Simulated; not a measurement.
# Native defects in ZrO₂

Native defects in ZrO₂ (Pca2₁): a pair of a Zr vacancy and an O vacancy (V_Zr–V_O); an O vacancy (V_O(1)); an O vacancy (V_O(2)). All were run with PBEsol. Each line is the lowest formation energy of one defect, its slope the charge, its dots the transition levels.

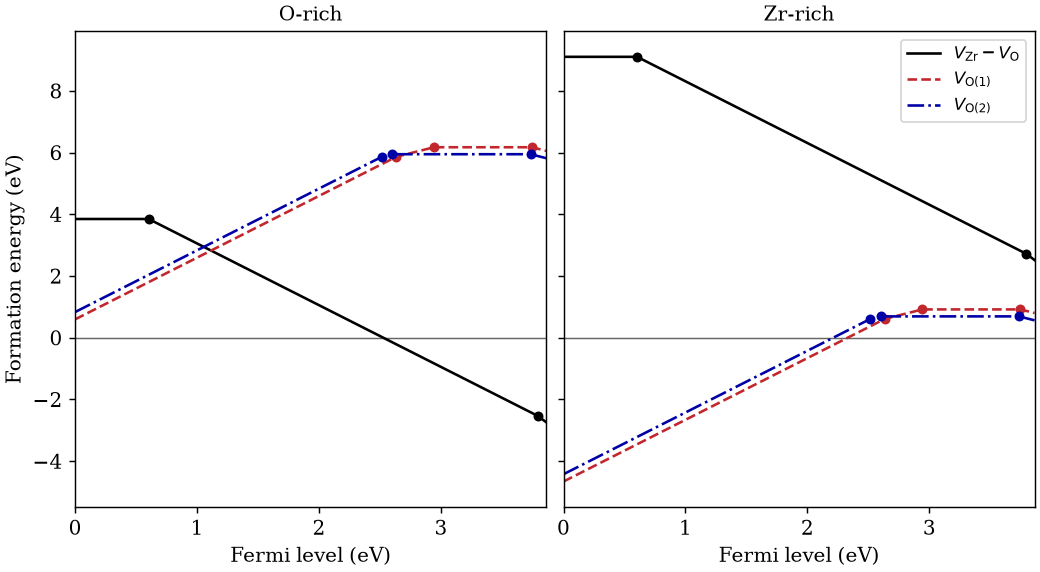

Under O-rich conditions the cheapest of these three at the valence edge is V_O(1) (+2, 0.60 eV) and at the conduction edge V_Zr–V_O (−3, −2.74 eV). The cheapest positive and the cheapest negative defect cost the same with the Fermi level 1.12 eV above the valence edge; with these defects alone it would settle close to there. Under Zr-rich conditions the cheapest of these three at the valence edge is V_O(1) (+2, −4.66 eV) and at the conduction edge V_O(2) (−1, 0.56 eV). Antisites weren't run.

| defect | charge states | transition levels above the valence edge (eV) |
| --- | --- | --- |
| V_Zr–V_O | 0 to −3 | 0/−2 at 0.60 and −2/−3 at 3.80 |
| V_O(1) | +2 to −1 | +2/+1 at 2.63, +1/0 at 2.94 and 0/−1 at 3.75 |
| V_O(2) | +2 to −1 | +2/+1 at 2.51, +1/0 at 2.60 and 0/−1 at 3.73 |

Charged states carry finite-size corrections of up to 1.98 eV. Levels within about 0.2 eV of a band edge can't be told from shallow ones in a cell of 96 atoms. Where a line runs below zero the crystal would take up the defect until the Fermi level has moved. PBEsol gives a gap of 3.86 eV, probably less than the measured one, and it can misplace deep levels by an eV or more. The host's structure is taken as given; whether ZrO₂ has it at room conditions isn't tested. Each limit is set by that element alone; where another compound of these elements is stable, the true range is narrower.

Values given without a source come from calculations.

Measured cost of this study's runs, whether or not they are used above, on shared hosts:

| run | level | formula | atoms | charge | k-mesh | cutoff | hardware | runs | wall time |
| --- | --- | --- | --- | --- | --- | --- | --- | --- | --- |
| relaxation of atoms | PBEsol, spin-polarised | Zr31O63 | 94 | -3 to +1 | 1×1×1 | 420 eV | 4 threads of Arm Neoverse V2 | 5 | 5.4 to 17 min each |
| relaxation of atoms | PBEsol | Zr31O63; ZrO2 | 24 to 94 | -2 to 0 | 1×1×1 to 2×1×2 | 420 eV | 4 threads of Arm Neoverse V2 | 3 | 9.4 s to 8.8 min each |
| SCF and bands | PBEsol | ZrO2 | 12 | 0 | 5×6×6 | 420 eV | 4 threads of Arm Neoverse V2 | 2 | 56 to 69 s each |
| SCF and fields at the nuclei, from a saved state | PBEsol, spin-polarised | Zr31O63 | 94 | -3 to +1 | 2×2×2 | 420 eV | 4 threads of Arm Neoverse V2 | 5 | 5.3 to 7.6 min each |
| SCF, from a saved state | PBEsol | Zr31O63 | 94 | -2 to 0 | 2×2×2 | 420 eV | 4 threads of Arm Neoverse V2 | 7 | 3.1 to 5.7 min each |
| SCF | PBEsol | ZrO2 | 24 | 0 | 4×2×4 | 420 eV | 4 threads of Arm Neoverse V2 | 1 | 11 s |
| place-levels (post-processing) | PBEsol | Zr31O63 | 94 | 0 | – | – | 4 threads of Arm Neoverse V2 | 1 | 0.77 s |
| relaxation of atoms | PBEsol, spin-polarised | Zr32O63 | 95 | -1 to +1 | 1×1×1 | 420 eV | 8 threads of Arm Neoverse V1 | 2 | 3.2 to 5.5 min each |
| relaxation of atoms | PBEsol | Zr32O63; ZrO2 | 24 to 95 | 0 to +2 | 1×1×1 to 2×1×2 | 420 eV | 8 threads of Arm Neoverse V1 | 3 | 6.2 s to 1.9 min each |
| SCF and bands | PBEsol | ZrO2 | 12 | 0 | 5×6×6 | 420 eV | 8 threads of Arm Neoverse V1 | 2 | 43 to 45 s each |
| SCF and fields at the nuclei, from a saved state | PBEsol, spin-polarised | Zr32O63 | 95 | -1 to +1 | 2×2×2 | 420 eV | 8 threads of Arm Neoverse V1 | 2 | 3.9 to 4.5 min each |
| SCF, from a saved state | PBEsol | Zr32O63 | 95 | 0 to +2 | 2×2×2 | 420 eV | 8 threads of Arm Neoverse V1 | 5 | 2.1 to 2.3 min each |
| SCF | PBEsol | ZrO2 | 24 | 0 | 4×2×4 | 420 eV | 8 threads of Arm Neoverse V1 | 1 | 8.9 s |
| place-levels (post-processing) | PBEsol | Zr32O63 | 95 | 0 | – | – | 8 threads of Arm Neoverse V1 | 1 | 0.68 s |
| relaxation of atoms | PBEsol, spin-polarised | Zr32O63 | 95 | -1 to +1 | 1×1×1 | 420 eV | 8 threads of Arm Neoverse V2 | 2 | 3.2 to 4.4 min each |
| relaxation of atoms | PBEsol | Zr32O63; ZrO2 | 24 to 95 | 0 to +2 | 1×1×1 to 2×1×2 | 420 eV | 8 threads of Arm Neoverse V2 | 3 | 4.9 s to 1.8 min each |
| SCF and bands | PBEsol | ZrO2 | 12 | 0 | 5×6×6 | 420 eV | 8 threads of Arm Neoverse V2 | 2 | 34 s each |
| SCF and fields at the nuclei, from a saved state | PBEsol, spin-polarised | Zr32O63 | 95 | -1 to +1 | 2×2×2 | 420 eV | 8 threads of Arm Neoverse V2 | 2 | 3.5 to 3.8 min each |
| SCF, from a saved state | PBEsol | Zr32O63 | 95 | 0 to +2 | 2×2×2 | 420 eV | 8 threads of Arm Neoverse V2 | 5 | 86 to 98 s each |
| SCF | PBEsol | ZrO2 | 24 | 0 | 4×2×4 | 420 eV | 8 threads of Arm Neoverse V2 | 1 | 6.8 s |
| place-levels (post-processing) | PBEsol | Zr32O63 | 95 | 0 | – | – | 8 threads of Arm Neoverse V2 | 1 | 0.48 s |

Each time is that of one step. Some steps read the files of earlier runs, which need not all be listed here.
